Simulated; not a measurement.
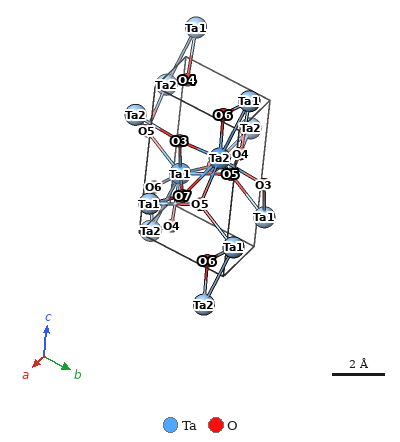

Figure 1. The input geometry (ball-and-stick view of the cell of the calculation, seen slightly off an axis; neighbours outside the cell are drawn fainter; atoms are numbered from 1 in the order of the input). An atom can appear more than once, as a periodic image.

**Single-point calculation of Ta2O5**

The run: single-point calculation of Ta2O5 (P1, 7 atoms in the cell). Method and program: DFT, PBEsol, plane waves, PAW, no spin polarisation.

The structure derives from a Materials Project entry. Some settings of this run were made unusual or wrong on purpose. Figures and captions count atoms from 1; the log counts them from 0 in places.

**The input**
```yaml
crystal:
  lattice:
    - [2.9621467559, -2.5380406594, 0.0166874682]
    - [2.9621467559, 2.5380406594, 0.0166874682]
    - [-2.6788125954, 0.0, 5.0872750641]
  atoms:
    - { symbol: Ta, position: [0.2312115468, 0.1509661098, 0.2922341406] }
    - { symbol: Ta, position: [0.8490338902, 0.7687884532, 0.7077658594] }
    - { symbol: O, position: [0.6450272121, 0.2359959075, 0.6263426875] }
    - { symbol: O, position: [0.2531095628, 0.1237850188, 0.9311737103] }
    - { symbol: O, position: [0.284235157, 0.7394397284, 0.4748594126] }
    - { symbol: O, position: [0.8998898666, 0.7705653226, 0.0185451149] }
    - { symbol: O, position: [0.7876789779, 0.3786476733, 0.3233761377] }
basis:
  ecutwfc: "80 eV"
kpoints:
  mp_grid: { grid: [8, 8, 6] }
hamiltonian:
  xc: pbesol
scf:
  occupations: { method: gaussian, width: 0.05 }
  max_iter: 60
output:
  forces: true
  eigenvalues: true
  stress: true
```

Launch command:
```bash
dft run input.yaml --threads 2 --pin off --max-ram 5120MiB --backend cpu --events-out ev --progress --plain --runs-dir out
```

**Output**
```
Warning: basis.ecutwfc = 80 eV is below the records' recommended 420 eV, and the density's cutoff is lower with it unless basis.ecutrho_ratio is high enough to keep the records' density cutoff: compare with a run at a higher cutoff
Engine: dft, aarch64-unknown-linux-gnu
Pseudopotentials: kind: paw
Pseudopotential: Ta, paw, valence charge 13, recommended cutoff 420 eV (normal), Ta.paw
Pseudopotential: O, paw, valence charge 6, recommended cutoff 420 eV (normal), O.paw
Functional definition: PBEsol
  exchange = pbesol_x
  correlation = pbesol_c
Crystal: 7 atoms, lattice volume = 76.720 Å³
Basis set: ecut = 80 eV, 125 PW (Γ), exchange–correlation on 24×24×36 points (8 copies of the dense FFT grid, shifted against one another)
Bands: 35, of which v1, the nominal top of the filled ones, is band 28 counted from 1 (27 counted from 0)
Symmetry: 1 space group operations
Space group: P1 (ITA 1), of the structure as read, at distance tolerance 4.2e-5 Å
k-points: 196 of 384 (time reversal used)
Non-local potential: Ta, projectors of the file, l = 0: 3, l = 1: 2, l = 2: 2, l = 3: 1
Non-local potential: O, projectors of the file, l = 0: 2, l = 1: 2, l = 2: 1
PAW form: soft (Blöchl's): semilocal exchange-correlation on the pseudo side does not see the compensation charge
PAW frozen core: Ta, regenerated for the run's functional, and the local potential with it (the file was generated under x = pbe(κ = 0.804, μ = 0.2195149727645171), c = pbe(β = 0.06672455060314922))
PAW frozen core: O, regenerated for the run's functional, and the local potential with it (the file was generated under x = pbe(κ = 0.804, μ = 0.2195149727645171), c = pbe(β = 0.06672455060314922))
PAW one-centre angular grid: Ta, 590 points (default); XC on 64 Gauss nodes
PAW one-centre angular grid: O, 110 points (default); XC on 64 Gauss nodes
Initial density: superposition of atomic densities (neutral atoms: chi_scale 0, normalization atom), corrected by the library's trained network
Initial wavefunctions: pseudopotential atomic-orbital guess
Functional: x = pbesol(κ = 0.804, μ = 0.12345679012345678), c = pbesol(β = 0.046)
SCF iter   1: F=—  HF=-22094.252726 eV  |F-HF|=—  |Δ(HF+E_count)|=         —  Δρ=7.26e-1  dr2=2.73e2  ethr=1.77e-3  ⟨swp⟩=1.0  Hψ=24457  notcnv=0
preconditioner: auto → LDOS  [metal: Δε(μ)=0.004 eV  Ē_g=12.535 eV  σ=0.050 eV  W_gap=0.05  n_scr=28 (ndim 8)  ℏωp=26.8 eV  f_vac=0.062  D(μ)=1.95/eV (n_scr^D=12)  β→1.0]
SCF iter   2: F=—  HF=-21934.925125 eV  |F-HF|=—  |Δ(HF+E_count)|=    1.59e2  Δρ=8.66e-2  dr2=6.44e0  ethr=1.77e-3  ⟨swp⟩=5.0  Hψ=25163  notcnv=0  defer=370
preconditioner: auto → Resta (q_TF=auto, 2.589 Å⁻¹)  ε∞=7.0  [insulator: Δε(μ)=0.931 eV  Ē_g=9.482 eV  σ=0.050 eV  W_gap=1.00  n_scr=28 (ndim 8)  ℏωp=23.2 eV  f_vac=0.055  D(μ)=0.00/eV (n_scr^D=0)  ε∞_Penn≈7.0  vacuum switching on, ρ_ref=6.5e-3 e/Å³  β→0.5]
SCF iter   3: F=—  HF=-21933.036160 eV  |F-HF|=—  |Δ(HF+E_count)|=    1.89e0  Δρ=3.41e-2  dr2=7.91e-1  ethr=1.77e-3  ⟨swp⟩=2.2  Hψ=13126  notcnv=0  defer=250
automatic band count: iteration 3 solves 34 bands in place of 35: the levels show a gap, and the empty bands left out lie too high to hold charge; the band table lists the bands solved (type scf.n_extra_bands for more)
SCF iter   4: F=—  HF=-21932.814835 eV  |F-HF|=—  |Δ(HF+E_count)|=   2.21e-1  Δρ=3.30e-3  dr2=7.63e-3  ethr=1.41e-3  ⟨swp⟩=2.2  Hψ=10592  notcnv=0  defer=277
SCF iter   5: F=—  HF=-21932.817229 eV  |F-HF|=—  |Δ(HF+E_count)|=   2.39e-3  Δρ=7.56e-4  dr2=6.49e-4  ethr=1.36e-5  ⟨swp⟩=2.1  Hψ=10637  notcnv=0  defer=82
automatic band count: iteration 5 solves 33 bands in place of 34: the levels show a gap, and the empty bands left out lie too high to hold charge; the band table lists the bands solved (type scf.n_extra_bands for more)
SCF iter   6: F=—  HF=-21932.817406 eV  |F-HF|=—  |Δ(HF+E_count)|=   1.78e-4  Δρ=2.08e-4  dr2=5.33e-5  ethr=1.16e-6  ⟨swp⟩=2.1  Hψ=8936  notcnv=0  defer=82
SCF iter   7: F=—  HF=-21932.823381 eV  |F-HF|=—  |Δ(HF+E_count)|=   5.97e-3  Δρ=7.15e-5  dr2=4.65e-6  ethr=9.53e-8  ⟨swp⟩=2.4  Hψ=11433  notcnv=0  defer=82
SCF iter   8: F=—  HF=-21932.823381 eV  |F-HF|=—  |Δ(HF+E_count)|=   8.96e-7  Δρ=1.43e-5  dr2=2.24e-7  ethr=8.30e-9  ⟨swp⟩=2.0  Hψ=9291  notcnv=0  defer=82
SCF iter   9: F=-21932.823382 eV  HF=-21932.823382 eV  |F-HF|=6.82e-9  |Δ(HF+E_count)|=   8.56e-8  Δρ=4.34e-6  dr2=1.59e-8  ethr=1.79e-10  ⟨swp⟩=7.9  Hψ=27043  notcnv=0
SCF 1 converged in 9 iterations: F = -21932.823382 eV  dr2 = 1.59e-8
  greatest PAW one-centre occupation: 1.158 electrons in one spin orbital (limit 2), on the Ta atom at site 0 (counted from 0), in its partial waves of l = 1
SCF converged after 9 iterations
Free energy (F): -21932.823382 eV
Harris-Foulkes:  -21932.823382 eV  (|F-HF|=6.82e-9)
Internal energy: -21932.823382 eV  (E = F + TS)
E sigma→0 (E₀):  -21932.823382 eV
Fermi energy:    16.458692 eV
--- Per-component energies (eV) ---
  E_band       = -330.675060
  E_kinetic    = 1455.081772
  E_local      = -2073.343292  (includes V_loc(G=0)·N_el)
  E_nonlocal   = 86.942353
  E_hartree    = 647.791905
  E_xc         = -790.210833
  E_vxc        = -876.952012  (∫ρ·V_xc dr)
  E_paw        = -17131.026392  (= ΣΔE_a)
  E_vpaw       = -218.192766  (= ΣTr[D̂ρ^β])
  E_aug_tail   = 0.203846  (compensation charges beyond the density's cutoff)
  E_ewald      = -4128.866473
  E_core_change = 0.603732  (= ΣΔE_core)
  E_smearing   = -0.000000  (= −TS)
  E_closure    = -0.000000  (closes the sum)
  Σ components = -21932.823382   (vs F -21932.823382, Δ=0.00e0)
--- Forces (eV/Å), atoms counted from 1 ---
  atom   1  Ta    -0.50997982     0.75250992    -2.41196373
  atom   2  Ta     7.86182527     5.57291317   -12.40016720
  atom   3  O     -2.43109201    -0.36979874    -3.10063357
  atom   4  O    -11.85849701     1.67684947     2.97125727
  atom   5  O      4.11944596    -3.86993163    -0.88425640
  atom   6  O     -0.32392070    -0.27916795    11.37368515
  atom   7  O      3.14178153    -3.48301350     4.45188381
  max |Σ_I F_I| component: 4.37e-4 eV/Å
--- Stress (GPa, compression-positive) ---
     -105.839318     -16.467506     -40.642077
      -16.467506     -75.542830      16.511813
      -40.642078      16.511814     -78.849569
  P = ⅓ Tr σ = -86.7439 GPa (-867.439 kbar)
--- Band table (eV; the first three rows and the last of 196) ---
  k-point 0: bands = ["-67.2170", "-67.0519", "-22.8855", "-20.9658", "-20.4528", "-20.2179", "-19.6199", "-19.3601", "-16.6628", "-15.0524", "-14.3780", "-14.0330", "-13.5537", "5.8561", "7.1142", "7.6274", "8.3822", "9.3544", "10.0774", "10.5853", "11.2065", "11.8055", "11.9422", "12.4978", "12.5883", "13.8162", "14.4685", "15.6466", "16.6889", "18.8143", "19.1647", "19.5077", "20.8587"]
  k-point 1: bands = ["-67.1850", "-66.7892", "-22.6438", "-20.3985", "-20.1389", "-19.6221", "-19.3477", "-18.9016", "-16.3224", "-14.4734", "-14.2131", "-14.0349", "-13.3921", "6.8036", "7.3853", "8.1137", "8.6118", "9.3732", "10.0088", "10.6198", "11.1565", "11.7588", "12.2706", "12.7211", "13.3817", "13.9595", "14.7323", "15.7637", "17.1819", "19.0232", "19.2937", "20.2566", "21.0325"]
  k-point 2: bands = ["-67.3888", "-66.8679", "-23.1547", "-21.2752", "-20.8299", "-19.9064", "-19.1913", "-19.0599", "-16.0600", "-14.7777", "-14.3523", "-14.2019", "-13.8866", "6.7661", "7.3600", "8.1523", "8.3423", "9.1243", "9.4820", "10.0770", "11.0478", "11.6274", "12.1648", "12.8636", "13.3582", "13.7161", "14.8661", "15.1336", "17.7615", "18.7482", "19.5348", "20.1514", "20.8625"]
  k-point 195: bands = ["-67.1025", "-66.7477", "-22.9625", "-20.6318", "-20.3722", "-19.8820", "-19.6346", "-19.4466", "-15.0573", "-14.6215", "-13.7575", "-13.7129", "-13.2253", "6.4129", "6.9927", "7.8512", "8.1615", "8.6306", "9.7664", "10.5030", "11.5211", "11.9909", "12.2829", "12.6549", "13.8369", "14.0174", "14.8070", "15.8850", "16.9160", "17.6249", "19.1725", "20.1606", "20.8908"]
```

**What the run reported**

```csv
quantity,value
outcome,converged
space group (tolerance 0.01 Å),P1 (1)
electrons treated,56
free energy,−21932.8234 eV
Fermi energy,16.459 eV
gap on the k-point mesh,0.46 eV
pressure,−86.74 GPa
largest force (length of the vector),15.704 eV/Å
hardware,"2 threads of Arm Neoverse V1, 24 GiB of memory available, shared host"
wall time,5.2 s (CPU time 10 s)
peak memory,0.35 GiB
```

The input was spoiled on purpose: a cutoff far too low (`basis.ecutwfc`). The plane-wave basis is far from complete, so energies, forces and above all the stress are wrong. The run converged all the same; its numbers are those of the faulty input and shouldn't be used. The program warns: the cutoff is below the recommended one.
